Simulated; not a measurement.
# C3H7BO: a spread of methods and bases

Aim: run C3H7BO under a spread of inputs, and see what each costs and gives.

Program: an electronic-structure code, Gaussian basis. Level of theory: the settings change from run to run. These are calculated values, not measurements.

## (1) The geometry

The structure was relaxed beforehand with PBE0-D4 in a triple-zeta def2 set.

12 atoms, charge 0, spin multiplicity 1.

Atoms are counted from 1 here; the program's logs count them from 0.

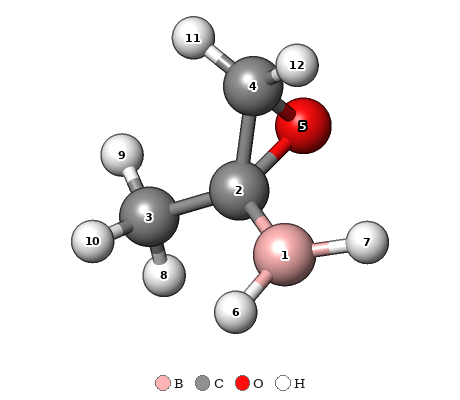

The structure; boron pink, carbon grey, oxygen red, hydrogen white; atoms are numbered from 1 in the order of the file.

## (2) B97/cc-pVTZ-DK

Options: high accuracy.

Contents of in.yaml:

```yaml
crystal:
  periodic: [false, false, false]
  atoms:
    - {symbol: B, position_ang: [-0.883904, 1.311937, -0.155057]}
    - {symbol: C, position_ang: [0.130769, 0.161187, -0.135965]}
    - {symbol: C, position_ang: [0.998052, -0.167604, 1.045642]}
    - {symbol: C, position_ang: [-0.401519, -0.980041, -0.945920]}
    - {symbol: O, position_ang: [0.685085, -0.241635, -1.405448]}
    - {symbol: H, position_ang: [-1.339358, 1.724176, 0.872151]}
    - {symbol: H, position_ang: [-1.272354, 1.733592, -1.202647]}
    - {symbol: H, position_ang: [1.771749, 0.592923, 1.175232]}
    - {symbol: H, position_ang: [1.492412, -1.132298, 0.913301]}
    - {symbol: H, position_ang: [0.402875, -0.196454, 1.961128]}
    - {symbol: H, position_ang: [-0.188503, -1.977169, -0.563737]}
    - {symbol: H, position_ang: [-1.318404, -0.883912, -1.524576]}
basis:
  gaussian: {orbitals: cc-pVTZ-DK}
hamiltonian: {xc: {name: B97}}
accuracy: high
```

Command:

```sh
> dft run in.yaml --threads 4 --pin off --events-out ev --progress --plain --max-ram 10444MiB
```

The log of the run:

```text
Functional definition: B97
  name "B97"
  cite "Becke, J. Chem. Phys. 107, 8554 (1997) doi:10.1063/1.475007"
  parameter cx = 0.1943
  parameter cx0 = 0.8094
  parameter cx1 = 0.5073
  parameter cx2 = 0.7481
  parameter css0 = 0.1737
  parameter css1 = 2.3487
  parameter css2 = -2.4868
  parameter cos0 = 0.9454
  parameter cos1 = 0.7471
  parameter cos2 = -4.5961
  exchange = spin_sum(e_x_unif_s*poly(b97_u_x, cx0, cx1, cx2)) + cx*exact_x
  correlation = spin_sum(e_c_pw_same_spin*poly(b97_u_same, css0, css1, css2))
      + integral(e_c_pw_opposite_spin*poly(b97_u_opposite, cos0, cos1, cos2))
4518 factors; integrals over basis functions are off by at most 4.0e-9 eV
mean field evaluation 1: about -5942.8734 eV, gradient 5.4e1 eV
mean field evaluation 2: about -5940.1220 eV, gradient 6.4e1 eV
mean field evaluation 4: about -5949.4793 eV, gradient 4.5e0 eV
mean field evaluation 8: about -5949.6541 eV, gradient 3.7e-1 eV
mean field evaluation 16: about -5949.6545 eV, gradient 4.5e-5 eV
mean field -5949.65445687 eV, -218.6457684694 hartree, gradient 1.6e-8 eV, S^2 0.000000; 0 other end points of the search recorded, 0 dependent functions left out
reference -5949.65445939 eV, -218.6457685620 hartree; 19, 19 occupied and 229, 229 virtual orbitals, 4518 factors
Total energy: -5949.65445939 eV, -218.6457685620 hartree
Relativity: scalar
```

Run time: 23 s. Hardware: 4 threads of Arm Neoverse V2, shared host; peak memory 2.1 GiB.

## (3) rPW86-PBE/def2-TZVPD

This run has charge +1, multiplicity 2, a point charge of -1.00 e beside it, D4 dispersion.

in.yaml: that of step 2 with these lines changed.

```diff
@@ -16,4 +16,5 @@
 basis:
-  gaussian: {orbitals: cc-pVTZ-DK}
-hamiltonian: {xc: {name: B97}}
-accuracy: high
+  gaussian: {orbitals: def2-TZVPD, point_charges: [{charge: -1.00, position_ang: [5.095, 0.241, -0.758]}]}
+total_charge: 1
+magnetization: {spin_polarized: true, initial_magnetization: 1}
+hamiltonian: {xc: {name: rPW86-PBE}, dispersion: d4}
```

The command is unchanged.

The log of the run:

```text
Functional definition: rPW86-PBE
  name "rPW86-PBE"
  cite "Murray, Lee & Langreth, J. Chem. Theory Comput. 5, 2754 (2009) doi:10.1021/ct900365q"
  cite "Perdew, Burke & Ernzerhof, Phys. Rev. Lett. 77, 3865 (1996) doi:10.1103/PhysRevLett.77.3865"
  parent pbe
  exchange = rpw86_x
  correlation = pbe_c
1228 factors; their error is unknown
mean field evaluation 1: about -5930.5185 eV, gradient 7.0e1 eV
mean field evaluation 2: about -5746.7970 eV, gradient 1.8e2 eV
mean field evaluation 4: about -5944.6086 eV, gradient 5.1e1 eV
mean field evaluation 8: about -5954.9333 eV, gradient 1.2e0 eV
mean field evaluation 16: about -5954.8883 eV, gradient 4.2e-2 eV
mean field evaluation 32: about -5953.9776 eV, gradient 1.1e1 eV
mean field -5954.88827946 eV, -218.8381079018 hartree, gradient 1.9e-5 eV, S^2 0.751885; 5 other end points of the search recorded, 0 dependent functions left out
reference -5954.88840560 eV, -218.8381125374 hartree; 19, 18 occupied and 232, 233 virtual orbitals, 1228 factors
Total energy: -5955.09272956 eV, -218.8456213044 hartree
```

Run time: 15 s. Hardware: 4 threads of Arm Neoverse V2, shared host; peak memory 0.61 GiB.

⟨S²⟩ 0.752.

## (4) BLYP/6-31G*

Options: a grid of angular degree 47.

in.yaml: that of step 3 with these lines changed.

```diff
@@ -16,5 +16,3 @@
 basis:
-  gaussian: {orbitals: def2-TZVPD, point_charges: [{charge: -1.00, position_ang: [5.095, 0.241, -0.758]}]}
-total_charge: 1
-magnetization: {spin_polarized: true, initial_magnetization: 1}
-hamiltonian: {xc: {name: rPW86-PBE}, dispersion: d4}
+  gaussian: {orbitals: "6-31G*", final_grid: {core_spheres: 20, valence_spheres: 16, degree: 47}}
+hamiltonian: {xc: {name: BLYP}}
```

Same command.

The log of the run:

```text
Functional definition: BLYP
  name "BLYP"
  cite "Becke, Phys. Rev. A 38, 3098 (1988) doi:10.1103/PhysRevA.38.3098"
  cite "Lee, Yang & Parr, Phys. Rev. B 37, 785 (1988) doi:10.1103/PhysRevB.37.785"
  parameter beta = 0.0042
  parameter a = 0.04918
  parameter b = 0.132
  parameter c = 0.2533
  parameter d = 0.349
  exchange = b88_x(beta = beta)
  correlation = lyp_c(a = a, b = b, c = c, d = d)
1085 factors; their error is unknown
mean field evaluation 1: about -5936.3693 eV, gradient 5.6e1 eV
mean field evaluation 2: about -5925.1259 eV, gradient 8.9e1 eV
mean field evaluation 4: about -5943.8352 eV, gradient 7.5e0 eV
mean field evaluation 8: about -5943.9458 eV, gradient 2.3e-1 eV
mean field evaluation 16: about -5943.8619 eV, gradient 2.6e-4 eV
mean field -5943.86185918 eV, -218.4328944306 hartree, gradient 3.5e-5 eV, S^2 0.000000; 0 other end points of the search recorded, 0 dependent functions left out
reference -5943.86214092 eV, -218.4329047845 hartree; 19, 19 occupied and 70, 70 virtual orbitals, 1085 factors
Total energy: -5943.86214092 eV, -218.4329047845 hartree
```

It took 1.1 s on 4 threads of Arm Neoverse V2, shared host.

## (5) RPA/aug-pcseg-2

Options: atoms shaken by 0.15 Å.

Contents of in.yaml:

```yaml
crystal:
  periodic: [false, false, false]
  atoms:
    - {symbol: B, position_ang: [-1.080506, 1.403567, -0.286976]}
    - {symbol: C, position_ang: [-0.069393, 0.026357, -0.060351]}
    - {symbol: C, position_ang: [1.175296, -0.052281, 0.998408]}
    - {symbol: C, position_ang: [-0.520160, -1.084770, -0.831964]}
    - {symbol: O, position_ang: [0.860996, -0.152191, -1.320089]}
    - {symbol: H, position_ang: [-1.341206, 1.727643, 0.997553]}
    - {symbol: H, position_ang: [-1.270179, 1.610171, -1.379798]}
    - {symbol: H, position_ang: [1.873850, 0.467435, 1.215459]}
    - {symbol: H, position_ang: [1.397014, -1.196199, 0.659667]}
    - {symbol: H, position_ang: [0.613740, -0.059972, 1.924483]}
    - {symbol: H, position_ang: [-0.113604, -1.866963, -0.799677]}
    - {symbol: H, position_ang: [-1.033695, -0.964482, -1.525141]}
basis:
  gaussian: {orbitals: aug-pcseg-2}
hamiltonian: {xc: {name: HF}}
correlation: {method: rpa}
```

Same command.

The log of the run:

```text
Functional definition: HF
  name "HF"
  cite "Fock, Z. Phys. 61, 126 (1930) doi:10.1007/BF01340294"
  parent pbe
  exchange = exact_x
  correlation = 0
2361 factors; integrals over basis functions are off by at most 8.0e-4 eV
mean field evaluation 1: about -5898.9694 eV, gradient 4.0e1 eV
mean field evaluation 2: about -5899.1699 eV, gradient 4.0e1 eV
mean field evaluation 4: about -5903.4526 eV, gradient 8.6e0 eV
mean field evaluation 8: about -5903.6412 eV, gradient 6.0e-1 eV
mean field evaluation 16: about -5903.6445 eV, gradient 4.9e-6 eV
mean field -5903.64446046 eV, -216.9549322879 hartree, gradient 4.9e-6 eV, S^2 0.000000; 0 other end points of the search recorded, 0 dependent functions left out; unrestricted orbitals would lower it
5 core orbitals not correlated: weight in the atoms' cores, before any rotation towards them, 1.000 or more for the frozen orbitals, at most 0.000 for the correlated occupied ones
reference -5903.64446046 eV, -216.9549322879 hartree; 14, 14 occupied and 372, 372 virtual orbitals, 2361 factors
Total energy: -5931.59392658 eV, -217.9820562232 hartree
```

Run time: 16 s. Hardware: 4 threads of Arm Neoverse V2, shared host; peak memory 2.2 GiB.

## (6) LC-wPBE/aug-cc-pVDZ

Contents of in.yaml:

```yaml
crystal:
  periodic: [false, false, false]
  atoms:
    - {symbol: B, position_ang: [-0.883904, 1.311937, -0.155057]}
    - {symbol: C, position_ang: [0.130769, 0.161187, -0.135965]}
    - {symbol: C, position_ang: [0.998052, -0.167604, 1.045642]}
    - {symbol: C, position_ang: [-0.401519, -0.980041, -0.945920]}
    - {symbol: O, position_ang: [0.685085, -0.241635, -1.405448]}
    - {symbol: H, position_ang: [-1.339358, 1.724176, 0.872151]}
    - {symbol: H, position_ang: [-1.272354, 1.733592, -1.202647]}
    - {symbol: H, position_ang: [1.771749, 0.592923, 1.175232]}
    - {symbol: H, position_ang: [1.492412, -1.132298, 0.913301]}
    - {symbol: H, position_ang: [0.402875, -0.196454, 1.961128]}
    - {symbol: H, position_ang: [-0.188503, -1.977169, -0.563737]}
    - {symbol: H, position_ang: [-1.318404, -0.883912, -1.524576]}
basis:
  gaussian: {orbitals: aug-cc-pVDZ}
hamiltonian: {xc: {name: LC-wPBE}}
output: {forces: true}
```

The command is unchanged.

The log of the run:

```text
Functional definition: LC-wPBE
  name "LC-wPBE"
  cite "Vydrov & Scuseria, J. Chem. Phys. 125, 234109 (2006) doi:10.1063/1.2409292"
  cite "Heyd & Scuseria, J. Chem. Phys. 120, 7274 (2004) doi:10.1063/1.1668634"
  cite "Ernzerhof & Perdew, J. Chem. Phys. 109, 3313 (1998) doi:10.1063/1.476928"
  cite "Perdew, Burke & Ernzerhof, Phys. Rev. Lett. 77, 3865 (1996) doi:10.1103/PhysRevLett.77.3865"
  parent pbe
  parameter omega = 0.4/bohr
  exchange = pbe_x_sr(omega) + exact_x_lr(omega)
  correlation = pbe_c
1512 factors; their error is unknown
917 factors; integrals over basis functions are off by at most 4.1e-6 eV
mean field evaluation 1: about -5939.3404 eV, gradient 4.2e1 eV
mean field evaluation 2: about -5941.3291 eV, gradient 3.4e1 eV
mean field evaluation 4: about -5943.5299 eV, gradient 2.6e0 eV
mean field evaluation 8: about -5943.5502 eV, gradient 4.1e-2 eV
mean field evaluation 16: about -5943.4955 eV, gradient 8.0e-5 eV
mean field -5943.49550169 eV, -218.4194310410 hartree, gradient 2.8e-5 eV, S^2 0.000000; 0 other end points of the search recorded, 0 dependent functions left out
the calculation of the forces begins
reference -5943.49550170 eV, -218.4194310416 hartree; 19, 19 occupied and 159, 159 virtual orbitals, 1512 factors
Total energy: -5943.49550170 eV, -218.4194310416 hartree
Atom 0 at    -0.883904     1.311937    -0.155057 Å, force     0.003133     0.043874    -0.023344 eV/Å
Atom 1 at     0.130769     0.161187    -0.135965 Å, force     0.000989    -0.255598    -0.133161 eV/Å
Atom 2 at     0.998052    -0.167604     1.045642 Å, force     0.004463     0.031369     0.003987 eV/Å
Atom 3 at    -0.401519    -0.980041    -0.945920 Å, force    -0.065363     0.100878     0.272676 eV/Å
Atom 4 at     0.685085    -0.241635    -1.405448 Å, force     0.180127     0.144126    -0.106896 eV/Å
Atom 5 at    -1.339358     1.724176     0.872151 Å, force    -0.057026     0.043636     0.133430 eV/Å
Atom 6 at    -1.272354     1.733592    -1.202647 Å, force    -0.043525     0.058918    -0.141906 eV/Å
Atom 7 at     1.771749     0.592923     1.175232 Å, force     0.099844     0.104978     0.008623 eV/Å
Atom 8 at     1.492412    -1.132298     0.913301 Å, force     0.057981    -0.124345    -0.032059 eV/Å
Atom 9 at     0.402875    -0.196454     1.961128 Å, force    -0.093878    -0.006966     0.117386 eV/Å
Atom 10 at    -0.188503    -1.977169    -0.563737 Å, force     0.050397    -0.162322     0.009700 eV/Å
Atom 11 at    -1.318404    -0.883912    -1.524576 Å, force    -0.137143     0.021452    -0.108436 eV/Å
Dipole moment:    -0.173092    -0.181259     0.289336 e Å
```

It took 2.4 s on 4 threads of Arm Neoverse V2, shared host; peak memory 0.39 GiB.

Largest force 0.298 eV/Å, dipole 1.84 D.

## (7) r2SCANh/def2-mTZVPP

Options: D3(BJ) dispersion.

in.yaml: that of step 6 with these lines changed.

```diff
@@ -16,4 +16,4 @@
 basis:
-  gaussian: {orbitals: aug-cc-pVDZ}
-hamiltonian: {xc: {name: LC-wPBE}}
+  gaussian: {orbitals: def2-mTZVPP}
+hamiltonian: {xc: {name: r2SCANh}, dispersion: d3bj}
 output: {forces: true}
```

The command is unchanged.

The log of the run:

```text
Warning: the engine holds no damping parameters fitted to this dispersion correction and functional, so the run takes those fitted to r2scanh beside the three-body term, which d3bj leaves out (hamiltonian.dispersion, under Limitations)
Functional definition: r2SCANh
  name "r2SCANh"
  cite "Bursch, Neugebauer, Ehlert & Grimme, J. Chem. Phys. 156, 134105 (2022) doi:10.1063/5.0086040"
  cite "Furness, Kaplan, Ning, Perdew & Sun, J. Phys. Chem. Lett. 11, 8208 (2020) doi:10.1021/acs.jpclett.0c02405"
  cite "Furness, Kaplan, Ning, Perdew & Sun, J. Phys. Chem. Lett. 11, 9248 (2020) doi:10.1021/acs.jpclett.0c03077"
  parent r2scan
  parameter a = 0.1
  parameter k0 = 0.174
  parameter k1 = 0.065
  parameter a1 = 4.9479
  exchange = (1 - a)*r2scan_x(k0 = k0, k1 = k1, a1 = a1) + a*exact_x
  correlation = r2scan_c
1253 factors; integrals over basis functions are off by at most 1.3e-3 eV
mean field evaluation 1: about -5937.7390 eV, gradient 5.5e1 eV
mean field evaluation 2: about -5933.4885 eV, gradient 7.0e1 eV
mean field evaluation 4: about -5944.6616 eV, gradient 5.0e0 eV
mean field evaluation 8: about -5944.8161 eV, gradient 4.5e-1 eV
mean field evaluation 16: about -5944.8165 eV, gradient 2.8e-5 eV
mean field -5944.81653950 eV, -218.4679782851 hartree, gradient 3.0e-5 eV, S^2 0.000000; 0 other end points of the search recorded, 0 dependent functions left out
the calculation of the forces begins
reference -5944.81655100 eV, -218.4679787080 hartree; 19, 19 occupied and 116, 116 virtual orbitals, 1253 factors
Total energy: -5944.87890715 eV, -218.4702702541 hartree
Atom 0 at    -0.883904     1.311937    -0.155057 Å, force    -0.035091     0.067587     0.000802 eV/Å
Atom 1 at     0.130769     0.161187    -0.135965 Å, force    -0.166585     0.198298     0.251661 eV/Å
Atom 2 at     0.998052    -0.167604     1.045642 Å, force     0.082031    -0.042652     0.075656 eV/Å
Atom 3 at    -0.401519    -0.980041    -0.945920 Å, force    -0.226243    -0.226753     0.035117 eV/Å
Atom 4 at     0.685085    -0.241635    -1.405448 Å, force     0.287440     0.032051    -0.311466 eV/Å
Atom 5 at    -1.339358     1.724176     0.872151 Å, force     0.030425    -0.028758    -0.048472 eV/Å
Atom 6 at    -1.272354     1.733592    -1.202647 Å, force     0.024326    -0.033360     0.051549 eV/Å
Atom 7 at     1.771749     0.592923     1.175232 Å, force    -0.025476    -0.021317    -0.011377 eV/Å
Atom 8 at     1.492412    -1.132298     0.913301 Å, force    -0.010713     0.030017    -0.002470 eV/Å
Atom 9 at     0.402875    -0.196454     1.961128 Å, force     0.008043     0.001354    -0.028464 eV/Å
Atom 10 at    -0.188503    -1.977169    -0.563737 Å, force     0.008458     0.021395    -0.003520 eV/Å
Atom 11 at    -1.318404    -0.883912    -1.524576 Å, force     0.023387     0.002137    -0.009015 eV/Å
Dipole moment:    -0.147864    -0.204664     0.273141 e Å
```

Run time: 2.5 s. Hardware: 4 threads of Arm Neoverse V2, shared host; peak memory 0.32 GiB.

Largest force 0.425 eV/Å, dipole 1.79 D.

## (8) revPBE/def2-mTZVPP

Set apart from the defaults: unrestricted orbitals, atoms shaken by 0.03 Å, D4 dispersion, the search for lower states set to off.

Contents of in.yaml:

```yaml
crystal:
  periodic: [false, false, false]
  atoms:
    - {symbol: B, position_ang: [-0.878265, 1.334745, -0.166404]}
    - {symbol: C, position_ang: [0.191000, 0.151407, -0.109079]}
    - {symbol: C, position_ang: [1.018038, -0.169517, 1.028483]}
    - {symbol: C, position_ang: [-0.443672, -0.949458, -0.892571]}
    - {symbol: O, position_ang: [0.659096, -0.218789, -1.384775]}
    - {symbol: H, position_ang: [-1.315279, 1.671543, 0.849823]}
    - {symbol: H, position_ang: [-1.286058, 1.762609, -1.201199]}
    - {symbol: H, position_ang: [1.723580, 0.585031, 1.174493]}
    - {symbol: H, position_ang: [1.486898, -1.153888, 0.953964]}
    - {symbol: H, position_ang: [0.402966, -0.189501, 1.938749]}
    - {symbol: H, position_ang: [-0.196458, -1.978240, -0.528144]}
    - {symbol: H, position_ang: [-1.396316, -0.880450, -1.549065]}
basis:
  gaussian: {orbitals: def2-mTZVPP}
magnetization: {spin_polarized: true, initial_magnetization: 0}
hamiltonian: {xc: {name: revPBE}, dispersion: d4}
scf: {lower_state_search: off}
output: {forces: true}
```

The command is unchanged.

The log of the run:

```text
Functional definition: revPBE
  name "revPBE"
  cite "Zhang & Yang, Phys. Rev. Lett. 80, 890 (1998) doi:10.1103/PhysRevLett.80.890"
  cite "Perdew, Burke & Ernzerhof, Phys. Rev. Lett. 77, 3865 (1996) doi:10.1103/PhysRevLett.77.3865"
  parameter kappa = 1.245
  parameter beta = 0.06672455060314922
  exchange = pbe_x(kappa = kappa, mu = beta*pi^2/3)
  correlation = pbe_c(beta = beta)
these checks for a lower state are left out or cut short: stability, starts, cluster_reference, orbital_swaps, neighbouring_geometries, increment
1283 factors; their error is unknown
mean field evaluation 1: about -5935.9533 eV, gradient 4.7e1 eV
mean field evaluation 2: about -5906.9179 eV, gradient 8.9e1 eV
mean field evaluation 4: about -5946.2096 eV, gradient 8.7e0 eV
mean field evaluation 8: about -5946.4794 eV, gradient 2.9e-1 eV
mean field evaluation 16: about -5946.4485 eV, gradient 1.5e-4 eV
mean field -5946.44847611 eV, -218.5279508494 hartree, gradient 2.3e-6 eV, S^2 0.000000; 0 other end points of the search recorded, 0 dependent functions left out
the calculation of the forces begins
reference -5946.44853026 eV, -218.5279528394 hartree; 19, 19 occupied and 116, 116 virtual orbitals, 1283 factors
Total energy: -5947.18837740 eV, -218.5551417205 hartree
Atom 0 at    -0.878265     1.334745    -0.166404 Å, force     1.101559    -1.193669    -0.141736 eV/Å
Atom 1 at     0.191000     0.151407    -0.109079 Å, force    -2.804491     2.399075    -0.764467 eV/Å
Atom 2 at     1.018038    -0.169517     1.028483 Å, force    -0.551357    -1.560702     1.567100 eV/Å
Atom 3 at    -0.443672    -0.949458    -0.892571 Å, force    -1.219565    -1.322132    -1.193983 eV/Å
Atom 4 at     0.659096    -0.218789    -1.384775 Å, force     1.154684    -0.627935    -1.518054 eV/Å
Atom 5 at    -1.315279     1.671543     0.849823 Å, force    -0.582122     0.524418     1.012181 eV/Å
Atom 6 at    -1.286058     1.762609    -1.201199 Å, force     0.058141    -0.001164    -0.201491 eV/Å
Atom 7 at     1.723580     0.585031     1.174493 Å, force     1.708451     1.331280     0.306351 eV/Å
Atom 8 at     1.486898    -1.153888     0.953964 Å, force     0.309486    -0.128397    -0.147626 eV/Å
Atom 9 at     0.402966    -0.189501     1.938749 Å, force    -0.111770     0.015572     0.129681 eV/Å
Atom 10 at    -0.196458    -1.978240    -0.528144 Å, force    -0.301850     0.515691    -0.213529 eV/Å
Atom 11 at    -1.396316    -0.880450    -1.549065 Å, force     1.238834     0.047960     1.165573 eV/Å
Dipole moment:    -0.105891    -0.194431     0.272877 e Å
Checks for a lower state left out: stability, starts, cluster_reference, orbital_swaps, neighbouring_geometries, increment
```

It took 1.2 s on 4 threads of Arm Neoverse V2, shared host.

Largest force 3.769 eV/Å, dipole 1.69 D, ⟨S²⟩ 0.000.

[end of part 1 of 2]
